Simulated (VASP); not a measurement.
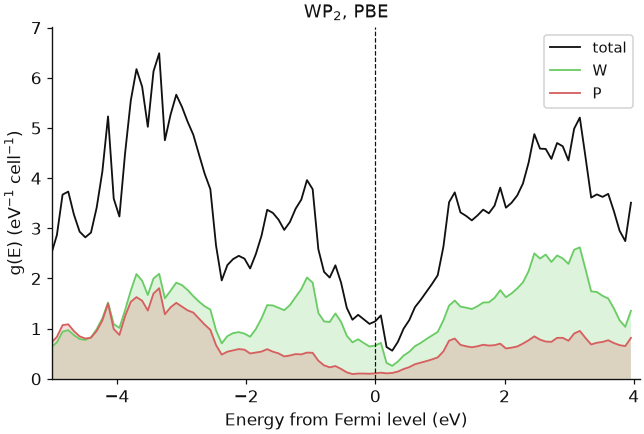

Density of states. Energies are counted from the Fermi level. The partial curves are projected inside the PAW spheres; the rest of the total lies in parts that aren't drawn and between the spheres.

System: WP₂, space group Cmc2_1, 6 atoms in the primitive cell.

Space group Cmc2_1 (No. 36). a = 3.152 Å, b = 11.135 Å, c = 4.956 Å, α = 90.00°, β = 90.00°, γ = 90.00°
```
atom  site  symmetry       x       y       z
   P    4a       m..  0.5000  0.9299  0.1172
   P    4a       m..  0.5000  0.7971  0.7995
   W    4a       m..  0.5000  0.5931  0.0003
```

Method: PBE, VASP PAW PBE potentials, release 64 (P, W_sv), no spin polarisation, no spin-orbit coupling, 12×12×8 k mesh in the self-consistent step, 520 eV cutoff, Methfessel-Paxton smearing of 0.1 eV (VASP 6.6.1).

> What is the density of states at the Fermi level?

It is a metal. The density of states at the Fermi level is about 1.1 per eV and cell (mean within 0.25 eV), or 0.18 per atom.

> What carries the states at the Fermi level?

By projected weight, the states within 0.3 eV of the Fermi level are W (84 %) and P (16 %).

The density of states was taken on a 18×18×12 mesh with the tetrahedron method. Spin-orbit coupling is left out, which matters for W. The cell was derived from a database entry in an earlier step, so it needn't be the measured one.

Timing: the VASP run behind this (6 atoms in its input) took 6.1 min of wall time on 4 MPI ranks of Intel Xeon 6975P-C (Granite Rapids). Command: `mpirun -np 4 vasp_std > vasp.out`. The host was shared with other jobs, which can slow a run.
